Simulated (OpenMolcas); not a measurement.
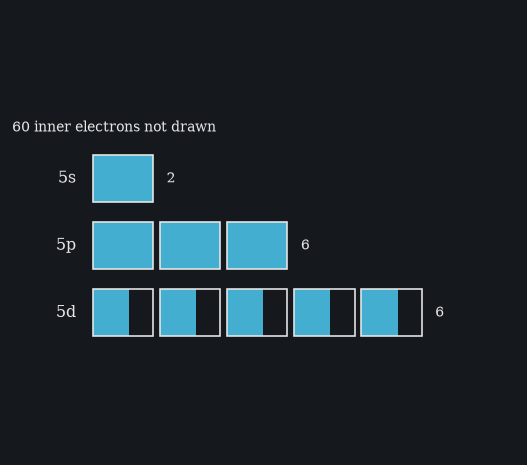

Fig. 1: The outer shells of the leading configuration of the lowest level: a box for each of the 2l + 1 orbitals, shaded by the share of the shell that is filled, with the electron count at the right.

**Multiconfigurational calculation for Ir³⁺ (part 1 of 2)**

- system: Ir³⁺.
- method: state-averaged CASSCF, active space 6 electrons in the shell 5d, basis ANO-R0, X2C scalar Hamiltonian, spin-orbit coupling by RASSI with atomic mean-field integrals (OpenMolcas)

## Input file
```
&GATEWAY
Coord
1

Ir 0.0 0.0 0.0
Basis=ANO-R0
Group=XYZ
NoMove
AngMom=0.0 0.0 0.0
AMFI
&SEWARD
&RASSCF
FileOrb=start.orb
Symmetry=1
Spin=5
nActEl=6 0 0
Inactive=15 19
Ras2=5 0
CIRoot=5 5 1
SDav=5
CIMx=300
Iter=120 100
PrWF=0.3
OrbListing=Nothing
MaxOrb=0
Atom
>>> COPY $Project.JobIph JOB001
&RASSCF
FileOrb=start.orb
Symmetry=1
Spin=3
nActEl=6 0 0
Inactive=15 19
Ras2=5 0
CIRoot=35 35 1
SDav=45
CIMx=300
Iter=120 100
PrWF=0.3
OrbListing=Nothing
MaxOrb=0
Atom
>>> COPY $Project.JobIph JOB002
&RASSCF
FileOrb=start.orb
Symmetry=1
Spin=1
nActEl=6 0 0
Inactive=15 19
Ras2=5 0
CIRoot=23 23 1
SDav=50
CIMx=300
Iter=120 100
PrWF=0.3
OrbListing=Nothing
MaxOrb=0
Atom
>>> COPY $Project.JobIph JOB003
&RASSI
NrOfJobIphs=3 5 35 23
1 2 3 4 5
1 2 3 4 5 6 7 8 9 10 11 12 13 14 15 16 17 18 19 20 21 22 23 24 25 26 27
28 29 30 31 32 33 34 35
1 2 3 4 5 6 7 8 9 10 11 12 13 14 15 16 17 18 19 20 21 22 23
IphNames
JOB001
JOB002
JOB003
EJob
SpinOrbit
DIPRint=1.0
SOCoupling=1000.0
Subsets=2
MEES
Property=10
'ANGMOM' 1 'ANGMOM' 2 'ANGMOM' 3 'MLTPL  1' 1 'MLTPL  1' 2 'MLTPL  1' 3
'AMFI' 1 'AMFI' 2 'AMFI' 3 'MLTPL  2' 6
SOProperty=3
'ANGMOM' 1 'ANGMOM' 2 'ANGMOM' 3
```

The file start.orb holds starting orbitals from an earlier step. A driver script formed the levels outside the program, from RASSI's spin-orbit matrix and the active-space energies, averaged over the components of each term or state.

Hardware: 1 thread of AMD EPYC (Zen 5), 450 GiB of memory available, shared host.

Launched with:
```bash
OMP_NUM_THREADS=1 MOLCAS_MEM=2252 MOLCAS_PROJECT=a pymolcas a.inp > a.log  # once for each step of the input, in one work folder
```

## Log (extracts)
```
--- SEWARD ---
Basis set label: IR.ANO-R...6S4P3D1F.

      Electronic valence basis set:
      ------------------
      Associated Effective Charge  77.000000 au
      Associated Actual Charge     77.000000 au
      Nuclear Model: Finite nucleus - Gaussian distribution
        Gaussian exponent, Xi/bohr**(-2):  1.43981E+08

      Shell  nPrim  nBasis  Cartesian Spherical Contaminant
         s      25       6        X
         p      20       4        X
         d      15       3                 X
         f      10       1                 X
                  Relativistic X2C integrals
                  Atomic mean-field integrals
--- RASSCF ---
Wave function specifications:
      -----------------------------

      Number of closed shell electrons          68
      Number of electrons in active shells       6
      Max number of holes in RAS1 space          0
      Max nr of electrons in RAS3 space          0
      Number of inactive orbitals               34
      Number of active orbitals                  5
      Number of secondary orbitals               1
      Spin quantum number                      2.0
      State symmetry                             1
Orbital specifications:
      -----------------------

      Symmetry species                           1   2
                                                ag  au
      Frozen orbitals                            0   0
      Inactive orbitals                         15  19
      Active orbitals                            5   0
      RAS1 orbitals                              0   0
      RAS2 orbitals                              5   0
      RAS3 orbitals                              0   0
      Secondary orbitals                         1   0
      Deleted orbitals                           0   0
      Number of basis functions                 21  19
      Number of CSFs                             5
      Number of root(s) required                 5
      Iter CI   SX   CI       RASSCF       Energy    max ROT     max BLB   max BLB  Level Ln srch  Step   QN
          iter iter root      energy       change     param      element    value   shift minimum  type update
 Nr of preliminary CI iterations:   1
      Total energies have been shifted. Add               -17000.00 au
        1   1    1    0  -822.07261213    0.00E+00   0.00E+00    7  19 1 -2.54E-08   0.00   0.00    SX    NO
        2   1    1    0  -822.07261213   -3.27E-11   0.00E+00    7  19 1 -2.54E-08   0.00   0.00    SX    NO
        3   1    1    0  -822.07261213    0.00E+00   0.00E+00    7  19 1 -2.54E-08   0.00   0.00    SX    NO
        4   1    1    0  -822.07261213    1.46E-11   0.00E+00    7  19 1 -2.54E-08   0.00   0.00    SX    NO
      Convergence after  4 iterations
        5   1    1    0  -822.07261213   -3.64E-12   0.00E+00    7  19 1 -2.54E-08   0.00   0.00    SX    NO
      Natural orbitals and occupation numbers for root  1
      sym 1:   1.000000   1.000000   1.000000   2.000000   1.000000
      Natural orbitals and occupation numbers for root  2
      sym 1:   1.000000   1.000000   2.000000   1.000000   1.000000
      Natural orbitals and occupation numbers for root  3
      sym 1:   2.000000   1.000000   1.000000   1.000000   1.000000
::    RASSCF root number  1 Total energy: -17822.07261213
::    RASSCF root number  2 Total energy: -17822.07261213
::    RASSCF root number  3 Total energy: -17822.07261213
::    RASSCF root number  4 Total energy: -17822.07261213
::    RASSCF root number  5 Total energy: -17822.07261213
--- RASSCF ---
Wave function specifications:
      -----------------------------

      Number of closed shell electrons          68
      Number of electrons in active shells       6
      Max number of holes in RAS1 space          0
      Max nr of electrons in RAS3 space          0
      Number of inactive orbitals               34
      Number of active orbitals                  5
      Number of secondary orbitals               1
      Spin quantum number                      1.0
      State symmetry                             1
Orbital specifications:
      -----------------------

      Symmetry species                           1   2
                                                ag  au
      Frozen orbitals                            0   0
      Inactive orbitals                         15  19
      Active orbitals                            5   0
      RAS1 orbitals                              0   0
      RAS2 orbitals                              5   0
      RAS3 orbitals                              0   0
      Secondary orbitals                         1   0
      Deleted orbitals                           0   0
      Number of basis functions                 21  19
      Number of CSFs                            45
      Number of root(s) required                35
      Iter CI   SX   CI       RASSCF       Energy    max ROT     max BLB   max BLB  Level Ln srch  Step   QN
          iter iter root      energy       change     param      element    value   shift minimum  type update
 Nr of preliminary CI iterations:   1
      Total energies have been shifted. Add               -17000.00 au
        1   1    2    0  -821.98896227    0.00E+00   3.50E-04   14  19 1 -3.41E-03*  0.00   0.00    SX    NO
        2   1    2    0  -821.98896876   -6.49E-06*  6.87E-06   14  19 1 -6.70E-05   0.00   0.00    SX    NO
        3   1    2    0  -821.98896876   -2.87E-09  -5.09E-07   15  21 1  4.82E-06   0.00   0.00    SX    NO
        4   1    2    0  -821.98896876   -7.28E-12  -3.92E-08   15  21 1  3.71E-07   0.00   0.00    SX    NO
      Convergence after  4 iterations
        5   1    2    0  -821.98896876   -3.64E-12  -3.92E-08   15  21 1  2.75E-08   0.00   0.00    SX    NO
      Natural orbitals and occupation numbers for root  1
      sym 1:   0.804153   1.175142   1.353609   1.464640   1.202455
      Natural orbitals and occupation numbers for root  2
      sym 1:   0.993351   1.199735   1.532107   0.944206   1.330602
      Natural orbitals and occupation numbers for root  3
      sym 1:   1.373292   0.837146   1.504729   1.121085   1.163748
::    RASSCF root number  1 Total energy: -17822.00237400
::    RASSCF root number  2 Total energy: -17822.00237400
::    RASSCF root number  3 Total energy: -17822.00237400
::    RASSCF root number  4 Total energy: -17822.00237400
::    RASSCF root number  5 Total energy: -17822.00237400
::    RASSCF root number  6 Total energy: -17822.00237400
::    RASSCF root number  7 Total energy: -17822.00237400
::    RASSCF root number  8 Total energy: -17822.00237400
::    RASSCF root number  9 Total energy: -17822.00237400
::    RASSCF root number 10 Total energy: -17822.00237400
::    RASSCF root number 11 Total energy: -17822.00237400
::    RASSCF root number 12 Total energy: -17821.99357637
::    RASSCF root number 13 Total energy: -17821.99357637
::    RASSCF root number 14 Total energy: -17821.99357637
::    RASSCF root number 15 Total energy: -17821.99183926
::    RASSCF root number 16 Total energy: -17821.99183926
::    RASSCF root number 17 Total energy: -17821.99183926
::    RASSCF root number 18 Total energy: -17821.99183926
::    RASSCF root number 19 Total energy: -17821.99183926
::    RASSCF root number 20 Total energy: -17821.99183926
::    RASSCF root number 21 Total energy: -17821.99183926
::    RASSCF root number 22 Total energy: -17821.98480032
::    RASSCF root number 23 Total energy: -17821.98480032
::    RASSCF root number 24 Total energy: -17821.98480032
::    RASSCF root number 25 Total energy: -17821.98480032
::    RASSCF root number 26 Total energy: -17821.98480032
::    RASSCF root number 27 Total energy: -17821.98480032
::    RASSCF root number 28 Total energy: -17821.98480032
::    RASSCF root number 29 Total energy: -17821.98480032
::    RASSCF root number 30 Total energy: -17821.98480032
--- RASSCF ---
Wave function specifications:
      -----------------------------

      Number of closed shell electrons          68
      Number of electrons in active shells       6
      Max number of holes in RAS1 space          0
      Max nr of electrons in RAS3 space          0
      Number of inactive orbitals               34
      Number of active orbitals                  5
      Number of secondary orbitals               1
      Spin quantum number                      0.0
      State symmetry                             1
Orbital specifications:
      -----------------------

      Symmetry species                           1   2
                                                ag  au
      Frozen orbitals                            0   0
      Inactive orbitals                         15  19
      Active orbitals                            5   0
      RAS1 orbitals                              0   0
      RAS2 orbitals                              5   0
      RAS3 orbitals                              0   0
      Secondary orbitals                         1   0
      Deleted orbitals                           0   0
      Number of basis functions                 21  19
      Number of CSFs                            50
      Number of root(s) required                23
      Iter CI   SX   CI       RASSCF       Energy    max ROT     max BLB   max BLB  Level Ln srch  Step   QN
          iter iter root      energy       change     param      element    value   shift minimum  type update
 Nr of preliminary CI iterations:   1
      Total energies have been shifted. Add               -17000.00 au
        1   1    2    0  -821.96368900    0.00E+00  -9.28E-05   10  20 1 -9.04E-04*  0.00   0.00    SX    NO
        2   1    2    0  -821.96368966   -6.61E-07* -1.86E-06   10  20 1 -1.81E-05   0.00   0.00    SX    NO
        3   1    2    0  -821.96368966   -3.31E-10  -1.64E-07   15  21 1  1.55E-06   0.00   0.00    SX    NO
        4   1    1    0  -821.96368966    1.82E-11   0.00E+00   15  21 1  1.19E-07   0.00   0.00    SX    NO
      Convergence after  4 iterations
        5   1    1    0  -821.96368966    7.28E-12   0.00E+00   15  21 1  1.19E-07   0.00   0.00    SX    NO
      Natural orbitals and occupation numbers for root  1
      sym 1:   1.408238   1.153552   0.857323   1.597413   0.983475
      Natural orbitals and occupation numbers for root  2
      sym 1:   1.367589   0.941196   1.192415   1.590093   0.908707
      Natural orbitals and occupation numbers for root  3
      sym 1:   1.301379   1.461180   0.858563   1.363259   1.015619
::    RASSCF root number  1 Total energy: -17821.96725865
::    RASSCF root number  2 Total energy: -17821.96725865
::    RASSCF root number  3 Total energy: -17821.96725865
::    RASSCF root number  4 Total energy: -17821.96725865
::    RASSCF root number  5 Total energy: -17821.96725865
::    RASSCF root number  6 Total energy: -17821.96725865
::    RASSCF root number  7 Total energy: -17821.96725865
::    RASSCF root number  8 Total energy: -17821.96725865
::    RASSCF root number  9 Total energy: -17821.96725865
::    RASSCF root number 10 Total energy: -17821.96725865
::    RASSCF root number 11 Total energy: -17821.96725865
::    RASSCF root number 12 Total energy: -17821.96725865
::    RASSCF root number 13 Total energy: -17821.96725865
::    RASSCF root number 14 Total energy: -17821.96086855
::    RASSCF root number 15 Total energy: -17821.96086855
::    RASSCF root number 16 Total energy: -17821.96086855
::    RASSCF root number 17 Total energy: -17821.96086855
::    RASSCF root number 18 Total energy: -17821.96086855
::    RASSCF root number 19 Total energy: -17821.96086855
::    RASSCF root number 20 Total energy: -17821.96086855
::    RASSCF root number 21 Total energy: -17821.96086855
::    RASSCF root number 22 Total energy: -17821.96086855
::    RASSCF root number 23 Total energy: -17821.94268274
--- RASSI ---
SPIN-FREE ENERGIES:
  (Shifted by EMIN (a.u.) =     -17822.0726121330)

 SF State       Relative EMIN(au)   Rel lowest level(eV)    D:o, cm**(-1)      L_eff

     1             0.0000000000        0.0000000000              0.0000         2.0
     2             0.0000000000        0.0000000000              0.0000         2.0
     3             0.0000000000        0.0000000000              0.0000         2.0
     4             0.0000000000        0.0000000000              0.0000         2.0
     5             0.0000000000        0.0000000000              0.0000         2.0
     6             0.0702381304        1.9112768951          15415.4878         5.0
     7             0.0702381304        1.9112768951          15415.4878         5.0
     8             0.0702381304        1.9112768951          15415.4878         5.0
     9             0.0702381304        1.9112768951          15415.4878         5.0
    10             0.0702381304        1.9112768951          15415.4878         5.0
    11             0.0702381304        1.9112768951          15415.4878         5.0
    12             0.0702381304        1.9112768951          15415.4878         5.0
    13             0.0702381304        1.9112768951          15415.4878         5.0
    14             0.0702381304        1.9112768951          15415.4878         5.0
    15             0.0702381304        1.9112768951          15415.4878         5.0
    16             0.0702381304        1.9112768951          15415.4878         5.0
    17             0.0790357663        2.1506727647          17346.3457         1.0
    18             0.0790357663        2.1506727647          17346.3457         1.0
    19             0.0790357663        2.1506727647          17346.3457         1.0
    20             0.0807728712        2.1979417955          17727.5961         3.0
    21             0.0807728712        2.1979417955          17727.5961         3.0
    22             0.0807728712        2.1979417955          17727.5961         3.0
    23             0.0807728712        2.1979417955          17727.5961         3.0
    24             0.0807728712        2.1979417955          17727.5961         3.0
    25             0.0807728712        2.1979417955          17727.5961         3.0
    26             0.0807728712        2.1979417955          17727.5961         3.0
    27             0.0878118114        2.3894811161          19272.4649         4.0
    28             0.0878118114        2.3894811161          19272.4649         4.0
    29             0.0878118114        2.3894811161          19272.4649         4.0
    30             0.0878118114        2.3894811161          19272.4649         4.0
    31             0.0878118114        2.3894811161          19272.4649         4.0
    32             0.0878118114        2.3894811161          19272.4649         4.0
    33             0.0878118114        2.3894811161          19272.4649         4.0
    34             0.0878118114        2.3894811161          19272.4649         4.0
    35             0.0878118114        2.3894811161          19272.4649         4.0
    41             0.1053534792        2.8668142161          23122.4160         6.0
    42             0.1053534792        2.8668142161          23122.4160         6.0
    43             0.1053534792        2.8668142161          23122.4160         6.0
    44             0.1053534792        2.8668142161          23122.4160         6.0
    45             0.1053534792        2.8668142161          23122.4160         6.0
Eigenvalues of complex Hamiltonian:
   -----------------------------------
  (Shifted by EMIN (a.u.) =     -17822.0726121330)

 SO State       Relative EMIN(au)   Rel lowest level(eV)    D:o, cm**(-1)     J-value
```

(Continued in part 2.) Outcome of the run: converged.

The OpenMolcas run behind this needed 19 s (wall time) on one thread of AMD EPYC 9R45 (Zen 5). The machine was shared with other jobs.
